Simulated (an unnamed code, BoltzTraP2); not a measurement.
# TlCl: band edges, effective masses and transport, part 2 of 4

Wanted: the gap, valleys, effective masses and constant-relaxation-time transport of TlCl.

unnamed code; DFT LDA, scalar-relativistic, plane waves, PAW.

So far, gap on the ground-state mesh (eV): step 2 (a first look on a coarse mesh) 2.52; step 3 (relaxing cell and atoms, k-mesh 6×6×6, smearing width 0.02 eV) 2.07.

### 4. Relaxing the structure, k-mesh 8×8×6

This relaxation starts from the cell in which the run before ended, with a plane-wave basis chosen for that cell.

Input file input.yaml:

```yaml
crystal:
  lattice:
    - [2.0520065927, -5.7960698111, 0.0]
    - [2.0520065927, 5.7960698111, 0.0]
    - [0.0, 0.0, 4.5570318623]
  atoms:
    - { symbol: Tl, position: [0.391191436, 0.608808564, 0.75] }
    - { symbol: Tl, position: [0.608808564, 0.391191436, 0.25] }
    - { symbol: Cl, position: [0.8586751374, 0.1413248626, 0.25] }
    - { symbol: Cl, position: [0.1413248626, 0.8586751374, 0.75] }
kpoints:
  mp_grid: { grid: [8, 8, 6] }
hamiltonian:
  xc: lda
scf:
  occupations: { method: gaussian, width: 0.02 }
output:
  forces: true
  stress: true
  eigenvalues: true
  write_density: true
  write_potential: true
  elf: true
  volumetric_format: npy
relax:
  adjacent_minimum: "off"
  f_tol: 0.005
  max_steps: 80
  cell: { stress_tol: 0.05 }
```

Command:

```
dft run input.yaml --threads 2 --pin off --max-ram 5120MiB --backend cpu --events-out ev --progress --plain --runs-dir out
```

Numbers of over 12 decimals in the logs are rounded to 6 here.

The program printed:

```text
[...]
Crystal: 4 atoms, lattice volume = 108.399 Å³
Basis set: ecut = 420 eV, 2107 PW (Γ)
Bands: 24, of which v1, the nominal top of the filled ones, is band 20 counted from 1 (19 counted from 0)
Symmetry: 8 space group operations
[...]
k-points: 84 of 384
[...]
cell:  # Å, volume = 108.3988 Å³
    - [2.0520065927, -5.7960698111, 0.0]
    - [2.0520065927, 5.7960698111, 0.0]
    - [0.0, 0.0, 4.5570318623]
  atoms:
    - { symbol: Tl, position: [0.391191, 0.608808564, 0.750000] }
    - { symbol: Tl, position: [0.608808564, 0.391191, 0.250000] }
    - { symbol: Cl, position: [0.858675, 0.141325, 0.250000] }
    - { symbol: Cl, position: [0.141325, 0.858675, 0.750000] }
[key lines of the parts left out:]
SCF converged after 5 iterations
Free energy (F): -24384.898231 eV
Fermi energy:    6.569282 eV
P = ⅓ Tr σ = 0.0028 GPa (0.028 kbar)
```

The job ended after 6.1 s (2 threads of Intel Xeon Platinum 8559C (Emerald Rapids), shared host; peak memory 0.54 GiB).

Little changed from the start: no atom moved by 0.005 Å and no cell edge by 0.1 %.

This step gave:

| Property | Result |
| --- | --- |
| free energy | -24384.8982 eV |
| pressure | 0.002781 GPa |

### 5. Tight relaxation

The runs that follow take small differences, which need a base closer to rest than an ordinary relaxation gives.

input.yaml, the sections that differ from step 4:

```yaml
scf:
  occupations: { method: fixed }
output:
  forces: true
  stress: true
  eigenvalues: true
relax:
  adjacent_minimum: "off"
  f_tol: 0.001
  max_steps: 60
  cell: { stress_tol: 0.01 }
# crystal, kpoints, hamiltonian: as in step 4
```

The program printed:

```text
[...]
Crystal: 4 atoms, lattice volume = 108.399 Å³
Basis set: ecut = 420 eV, 2107 PW (Γ)
Bands: 24, of which v1, the nominal top of the filled ones, is band 20 counted from 1 (19 counted from 0)
Symmetry: 8 space group operations
[...]
k-points: 84 of 384
[...]
--- Relaxed structure (5 steps of the walk, 4 accepted, 1 SCFs on fresh bases) ---
[...]
cell:  # Å, volume = 108.3657 Å³
    - [2.047189, -5.793206, 0.0]
    - [2.047189, 5.793206, 0.0]
    - [0.0, 0.0, 4.568621]
  atoms:
    - { symbol: Tl, position: [0.391223, 0.608777, 0.750000] }
    - { symbol: Tl, position: [0.608777, 0.391223, 0.25] }
    - { symbol: Cl, position: [0.858845, 0.141155, 0.25] }
    - { symbol: Cl, position: [0.141155, 0.858845, 0.750000] }
[key lines of the parts left out:]
SCF converged after 5 iterations
Free energy (F): -24384.898266 eV
Fermi energy:    5.538396 eV
P = ⅓ Tr σ = 0.0002 GPa (0.002 kbar)
```

Wall time 15 s (2 threads); peak memory 0.53 GiB; 30 s of CPU time.

Step by step:

```
step  energy less that of the first step (eV)  largest force component (eV/Å)  pressure (GPa)  volume (Å³)
   1                                   0.0000                          0.0005            0.00       108.40
   2                                   0.0000                          0.0006            0.00       108.40
   3                                   0.0000                          0.0009            0.00       108.38
   4                                   0.0000                          0.0037            0.01       108.34
   5                                   0.0000                          0.0003            0.00       108.37
  6*                                   0.0000                          0.0003            0.00       108.37
```

Relaxation steps marked * repeat the geometry before them on a plane-wave basis chosen anew for their cell, so energy and pressure can jump there. Relaxation step 4 was tried and not accepted.

Forces are held to the 8 operations that the run works with; a distortion that breaks them can't arise in this run.

```csv
"conventional cell, symmetrised",before,after,change
a (Å),4.104,4.094,-0.2 %
b (Å),11.592,11.586,-0.0 %
c (Å),4.557,4.569,+0.3 %
volume (Å³/atom),27.10,27.09,-0.0 %
```

Final coordinates:

```xyz
4
Lattice="2.0472 -5.7932 0.0000 2.0472 5.7932 0.0000 0.0000 0.0000 4.5686" Properties=species:S:1:pos:R:3 pbc="T T T"
Tl    2.0472    1.2603    3.4265
Tl    2.0472   -1.2603    1.1422
Cl    2.0472   -4.1577    1.1422
Cl    2.0472    4.1577    3.4265
```

This step gave:

```
free energy                         : -24384.8983 eV
pressure                            : 2.05e-4 GPa
volume per atom                     : 27.09 Å³
gap on the ground-state mesh        : 2.074 eV
direct gap on the ground-state mesh : 2.074 eV
```

### 6. Bands over the whole zone

A mesh of 14×14×12 points at fixed density shows where the extrema lie and feeds the interpolation.

Input file input.yaml:

```yaml
crystal:
  lattice:
    - [2.0471888316, -5.7932057041, 0.0]
    - [2.0471888316, 5.7932057041, 0.0]
    - [0.0, 0.0, 4.5686213873]
  atoms:
    - { symbol: Tl, position: [0.3912231973, 0.6087768027, 0.75] }
    - { symbol: Tl, position: [0.6087768027, 0.3912231973, 0.25] }
    - { symbol: Cl, position: [0.8588454495, 0.1411545505, 0.25] }
    - { symbol: Cl, position: [0.1411545505, 0.8588454495, 0.75] }
kpoints:
  mp_grid: { grid: [8, 8, 6] }
  band_path:
    path:
      - [[0.0, 0.0, 0.0], [-0.5, 0.5, 0.0], [-0.28121892, 0.71878108, 0.0]]
      - [[0.28121892, 0.28121892, 0.0], [0.0, 0.0, 0.0], [0.0, 0.0, 0.5], [0.28121892, 0.28121892, 0.5]]
      - [[-0.28121892, 0.71878108, 0.5], [-0.5, 0.5, 0.5], [-0.5, 0.5, 0.0]]
      - [[0.0, 0.0, 0.0], [0.0, 0.5, 0.0], [0.0, 0.5, 0.5], [0.0, 0.0, 0.5], [-0.5, 0.5, 0.5]]
    npoints: 8
hamiltonian:
  xc: lda
scf:
  occupations: { method: gaussian, width: 0.01 }
  n_extra_bands: 10
output:
  eigenvalues: true
  boltztrap: { nscf_kmesh: [14, 14, 12] }
checkpoint:
  read: start.run
  write: ck
  compress: false
  write_wavefunctions: false
  write_every: 100000
```

The program printed:

```text
[...]
Crystal: 4 atoms, lattice volume = 108.366 Å³
Basis set: ecut = 420 eV, 2091 PW (Γ)
Bands: 30, of which v1, the nominal top of the filled ones, is band 20 counted from 1 (19 counted from 0)
Symmetry: 8 space group operations
[...]
k-points: 84 of 384
[...]
SCF iter   1: F=—  HF=-24384.898266 eV  |F-HF|=—  |Δ(HF+E_count)|=         —  Δρ=6.31e-7  dr2=2.81e-10  ethr=3.51e-7  ⟨swp⟩=3.6  Hψ=18369  notcnv=0
eigensolver tolerance schedule: the retry pair's looser diagonalisation over-reported the residual by 499194.15 of it (diagonalisation noise at an unbounded share of the residual, at the tolerance the schedule requests for it); recorded, not acted on — ethr = c·dr2/N_el stays at c = 1.0e-1
[...]
SCF iter   2: F=—  HF=-24384.898266 eV  |F-HF|=—  |Δ(HF+E_count)|=   6.80e-8  Δρ=4.27e-7  dr2=1.77e-10  ethr=1.00e-12  ⟨swp⟩=5.8  Hψ=9718  notcnv=0
SCF iter   3: F=-24384.898266 eV  HF=-24384.898266 eV  |F-HF|=5.09e-11  |Δ(HF+E_count)|=  4.00e-11  Δρ=2.49e-7  dr2=5.25e-11  ethr=1.00e-12  ⟨swp⟩=1.0  Hψ=5384  notcnv=0
SCF 1 converged in 3 iterations: F = -24384.898266 eV  dr2 = 5.25e-11
[...]
NSCF: frozen V_eff on 92 k-points
[...]
SCF converged after 3 iterations
Free energy (F): -24384.898266 eV
[...]
Internal energy: -24384.898266 eV  (E = F + TS)
E sigma→0 (E₀):  -24384.898266 eV
Fermi energy:    6.575337 eV
[...]
--- Band table (eV; the first three rows and the last of 84) ---
  k-point 0: bands = [... 16 lower, 3.3233, 3.4129, 3.4801, 4.2207, 10.3097, 11.0749, 11.6109, 11.8359, ... 6 higher]
  k-point 1: bands = [... 16 lower, 3.4201, 3.5677, 3.8454, 4.3869, 9.9714, 10.4447, 11.2882, 11.8869, ... 6 higher]
  k-point 2: bands = [... 16 lower, 3.6383, 3.7396, 4.6362, 5.0330, 8.9252, 10.0907, 10.7866, 10.9051, ... 6 higher]
  k-point 83: bands = [... 16 lower, 3.8291, 3.8291, 5.3150, 5.3150, 7.9406, 7.9406, 11.2153, 11.2153, ... 6 higher]
```

The job ended after 13 s (2 threads; peak memory 0.82 GiB; 26 s of CPU time).

The electronic bands at the labelled points (eV, zero at the Fermi level of the run; v1 is the highest filled band, c1 the lowest empty one):

```
     point     v4     v3     v2     v1    c1    c2    c3    c4
         Γ  -3.25  -3.16  -3.10  -2.35  3.73  4.50  5.04  5.26
         Y  -3.56  -2.86  -2.10  -1.94  2.20  3.91  4.22  5.53
        C0  -3.00  -2.82  -1.71  -1.16  1.46  2.02  2.37  3.14
jump to Σ0  -3.00  -2.82  -1.71  -1.16  1.46  2.02  2.37  3.14
         Γ  -3.25  -3.16  -3.10  -2.35  3.73  4.50  5.04  5.26
         Z  -2.78  -2.78  -1.35  -1.35  2.37  2.37  4.16  4.16
        A0  -3.49  -3.49  -2.51  -2.51  2.79  2.79  4.39  4.39
jump to E0  -3.49  -3.49  -2.51  -2.51  2.79  2.79  4.39  4.39
         T  -2.75  -2.75  -1.26  -1.26  1.36  1.36  4.64  4.64
         Y  -3.56  -2.86  -2.10  -1.94  2.20  3.91  4.22  5.53
 jump to Γ  -3.25  -3.16  -3.10  -2.35  3.73  4.50  5.04  5.26
         S  -3.09  -2.92  -1.65  -1.27  1.49  1.96  2.40  2.99
         R  -4.08  -4.08  -2.53  -2.53  3.24  3.24  4.03  4.03
         Z  -2.78  -2.78  -1.35  -1.35  2.37  2.37  4.16  4.16
         T  -2.75  -2.75  -1.26  -1.26  1.36  1.36  4.64  4.64
```

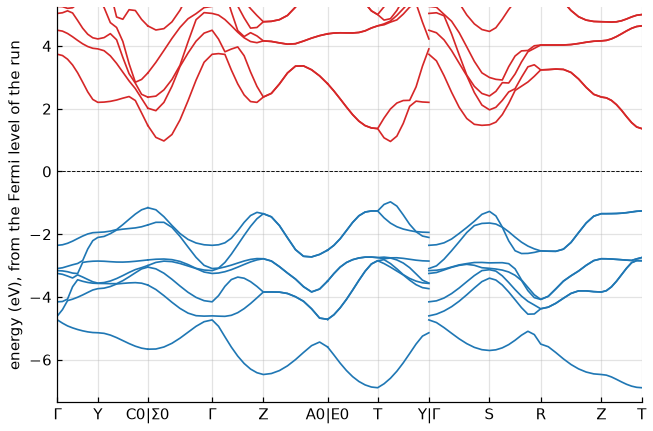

Electronic bands along the path; lines of filled and empty bands in two colours.

The path shows a direct gap of 1.92 eV (valence top between T and Y, conduction bottom between T and Y).

### 7. Search between mesh points

An extremum need not lie on a mesh point. Small steps around each candidate give slope and curvature, and a Newton step moves towards the true extremum.

input.yaml, the sections that differ from step 6:

```yaml
kpoints:
  mp_grid: { grid: [8, 8, 6] }
output:
  eigenvalues: true
  eigenstates:
    kpoints:
      - [0.214285714, 0.214285714, 0.0]
      - [0.232956453, 0.232956453, 0.0]
      - [0.161450614, 0.267120815, 0.0]
      - [0.214285714, 0.214285714, 0.041666667]
      - [0.190127862, 0.264847978, 0.0]
      - [0.264847978, 0.190127862, 0.0]
      - [0.22748792, 0.22748792, 0.029462783]
      - [0.22748792, 0.22748792, -0.029462783]
      [... 68 more points cut here ...]
# crystal, hamiltonian, scf, checkpoint: as in step 6
```

The program printed:

```text
[...]
Crystal: 4 atoms, lattice volume = 108.366 Å³
Basis set: ecut = 420 eV, 2091 PW (Γ)
Bands: 30, of which v1, the nominal top of the filled ones, is band 20 counted from 1 (19 counted from 0)
Symmetry: 8 space group operations
[...]
k-points: 84 of 384
[...]
SCF iter   3: F=-24384.898266 eV  HF=-24384.898266 eV  |F-HF|=5.09e-11  |Δ(HF+E_count)|=  4.00e-11  Δρ=2.49e-7  dr2=5.25e-11  ethr=1.00e-12  ⟨swp⟩=1.0  Hψ=5384  notcnv=0
SCF 1 converged in 3 iterations: F = -24384.898266 eV  dr2 = 5.25e-11
[...]
SCF converged after 3 iterations
Free energy (F): -24384.898266 eV
[...]
Internal energy: -24384.898266 eV  (E = F + TS)
E sigma→0 (E₀):  -24384.898266 eV
Fermi energy:    6.575337 eV
[...]
--- Band table (eV; the first three rows and the last of 84) ---
  k-point 0: bands = [... 16 lower, 3.3233, 3.4129, 3.4801, 4.2207, 10.3097, 11.0749, 11.6109, 11.8359, ... 6 higher]
  k-point 1: bands = [... 16 lower, 3.4201, 3.5677, 3.8454, 4.3869, 9.9714, 10.4447, 11.2882, 11.8869, ... 6 higher]
  k-point 2: bands = [... 16 lower, 3.6383, 3.7396, 4.6362, 5.0330, 8.9252, 10.0907, 10.7866, 10.9051, ... 6 higher]
  k-point 83: bands = [... 16 lower, 3.8291, 3.8291, 5.3150, 5.3150, 7.9406, 7.9406, 11.2153, 11.2153, ... 6 higher]
```

Wall time 4.6 s (2 threads); peak memory 0.53 GiB.

### 8. Search between mesh points

input.yaml, the sections that differ from step 7:

```yaml
output:
  eigenvalues: true
  eigenstates:
    kpoints:
      - [-0.5, -0.5, 0.375231804]
      - [-0.493776421, -0.493776421, 0.375231804]
      - [-0.5176117, -0.4823883, 0.375231804]
      - [-0.5, -0.5, 0.389120693]
      - [-0.508052617, -0.483145912, 0.375231804]
      - [-0.483145912, -0.508052617, 0.375231804]
      - [-0.495599265, -0.495599265, 0.385052732]
      - [-0.495599265, -0.495599265, 0.365410877]
      [... 49 more points cut here ...]
# crystal, kpoints, hamiltonian, scf, checkpoint: as in step 7
```

The program printed:

```text
[...]
Crystal: 4 atoms, lattice volume = 108.366 Å³
Basis set: ecut = 420 eV, 2091 PW (Γ)
Bands: 30, of which v1, the nominal top of the filled ones, is band 20 counted from 1 (19 counted from 0)
Symmetry: 8 space group operations
[...]
k-points: 84 of 384
[...]
--- Band table (eV; the first three rows and the last of 84) ---
  k-point 0: bands = [... 16 lower, 3.3233, 3.4129, 3.4801, 4.2207, 10.3097, 11.0749, 11.6109, 11.8359, ... 6 higher]
  k-point 1: bands = [... 16 lower, 3.4201, 3.5677, 3.8454, 4.3869, 9.9714, 10.4447, 11.2882, 11.8869, ... 6 higher]
  k-point 2: bands = [... 16 lower, 3.6383, 3.7396, 4.6362, 5.0330, 8.9252, 10.0907, 10.7866, 10.9051, ... 6 higher]
  k-point 83: bands = [... 16 lower, 3.8291, 3.8291, 5.3150, 5.3150, 7.9406, 7.9406, 11.2153, 11.2153, ... 6 higher]
[key lines of the parts left out:]
SCF converged after 3 iterations
Free energy (F): -24384.898266 eV
Fermi energy:    6.575337 eV
```

Elapsed: 4.1 s, on 2 threads; peak memory 0.53 GiB; 8 s of CPU time.

### 9. Effective masses

Central differences along 13 directions give the curvature at each extremum. Two step lengths are used, which the caption names.

input.yaml, the sections that differ from step 8:

```yaml
output:
  eigenvalues: true
  eigenstates:
    kpoints:
      - [0.216043459, 0.216043459, 0.0]
      - [0.218650021, 0.218650021, 0.0]
      - [0.208667321, 0.223419598, 0.0]
      - [0.216043459, 0.216043459, 0.005816949]
      - [0.212670859, 0.223102294, 0.0]
      - [0.223102294, 0.212670859, 0.0]
      - [0.217886577, 0.217886577, 0.004113204]
      - [0.217886577, 0.217886577, -0.004113204]
      [... 204 more points cut here ...]
# crystal, kpoints, hamiltonian, scf, checkpoint: as in step 8
```

The program printed:

```text
[...]
Crystal: 4 atoms, lattice volume = 108.366 Å³
Basis set: ecut = 420 eV, 2091 PW (Γ)
Bands: 30, of which v1, the nominal top of the filled ones, is band 20 counted from 1 (19 counted from 0)
Symmetry: 8 space group operations
[...]
k-points: 84 of 384
[...]
SCF iter   3: F=-24384.898266 eV  HF=-24384.898266 eV  |F-HF|=5.09e-11  |Δ(HF+E_count)|=  4.00e-11  Δρ=2.49e-7  dr2=5.25e-11  ethr=1.00e-12  ⟨swp⟩=1.0  Hψ=5384  notcnv=0
SCF 1 converged in 3 iterations: F = -24384.898266 eV  dr2 = 5.25e-11
[...]
SCF converged after 3 iterations
Free energy (F): -24384.898266 eV
[...]
Internal energy: -24384.898266 eV  (E = F + TS)
E sigma→0 (E₀):  -24384.898266 eV
Fermi energy:    6.575337 eV
[...]
--- Band table (eV; the first three rows and the last of 84) ---
  k-point 0: bands = [... 16 lower, 3.3233, 3.4129, 3.4801, 4.2207, 10.3097, 11.0749, 11.6109, 11.8359, ... 6 higher]
  k-point 1: bands = [... 16 lower, 3.4201, 3.5677, 3.8454, 4.3869, 9.9714, 10.4447, 11.2882, 11.8869, ... 6 higher]
  k-point 2: bands = [... 16 lower, 3.6383, 3.7396, 4.6362, 5.0330, 8.9252, 10.0907, 10.7866, 10.9051, ... 6 higher]
  k-point 83: bands = [... 16 lower, 3.8291, 3.8291, 5.3150, 5.3150, 7.9406, 7.9406, 11.2153, 11.2153, ... 6 higher]
```

Run time: 8.3 s. Hardware: 2 threads; peak memory 0.61 GiB; 16 s of CPU time.

This step gave:

```yaml
gap: 1.922 eV
least_direct_gap_at_the_extrema: 1.922 eV
```

Principal masses from central differences at 0.008 and 0.03 1/Å; none where several bands meet, where no mass tensor could be fitted or where the gap at the point is too small for a parabola. Band extrema:

| band | point | k1 | k2 | k3 | valleys in the zone | degeneracy | E - E_VBM (eV) | direct gap there (eV) | m1 (m_e) | m2 (m_e) | m3 (m_e) | DOS mass of one valley (m_e) | conductivity mass (m_e) | non-parabolicity (1/eV) |
| --- | --- | --- | --- | --- | --- | --- | --- | --- | --- | --- | --- | --- | --- | --- |
| conduction | Γ-SIGMA_0 0.77 | 0.216 | 0.216 | 0 | 2 | 1 | 1.936 | 2.372 | 0.267 | 0.309 | 0.321 | 0.298 | 0.297 | - |
| conduction | (-0.5,0.5,0.38) | -0.5 | -0.5 | 0.3795 | 2 | 1 | 1.922 | 1.922 | 0.186 | 0.308 | 0.312 | 0.261 | 0.253 | - |
| valence | (-0.5,0.5,0.38) | -0.5 | -0.5 | 0.3814 | 2 | 1 | 0 | 1.922 | 0.24 | 0.55 | 0.649 | 0.441 | 0.398 | - |
| valence | Γ-SIGMA_0 0.98 | 0.2763 | 0.2763 | 0 | 2 | 1 | -0.186 | 2.553 | 0.201 | 0.485 | 0.857 | 0.437 | 0.366 | - |

Cartesian directions of the cell. Directional masses, by row:

```
      band            point  branch from the edge  offset from the edge (eV)  m along 100 (m_e)  m along 010 (m_e)  m along 001 (m_e)  m along 110 (m_e)  m along 101 (m_e)  m along 011 (m_e)  m along 111 (m_e)
conduction   Γ-SIGMA_0 0.77                     1                          0              0.267              0.309              0.321              0.287              0.292              0.315              0.297
conduction  (-0.5,0.5,0.38)                     1                          0              0.312              0.308              0.186               0.31              0.233              0.232              0.253
   valence  (-0.5,0.5,0.38)                     1                          0              0.551              0.652               0.24              0.595              0.334               0.35              0.398
   valence   Γ-SIGMA_0 0.98                     1                          0              0.485               0.86              0.201               0.62              0.284              0.325              0.366
```

The refined gap is 1.922 eV, 152 meV under the value on the ground-state mesh, which misses an extremum. Spin–orbit coupling is left out, and with these heavy atoms it can move the edges and change the masses.

(Part 2 of 4 ends here.)

[Launcher and loader lines and one remark on files are left out of these logs.]

[Logs are printed without paths, hosts, clocks, repeated set-up lines and the standing remarks that a program may print on its own settings, such as how far it seeks lower states.]

[Hosts, paths, dates, database ids (printed as entryN), source tags and the programs' standing remarks are cut or masked in the printed files.]
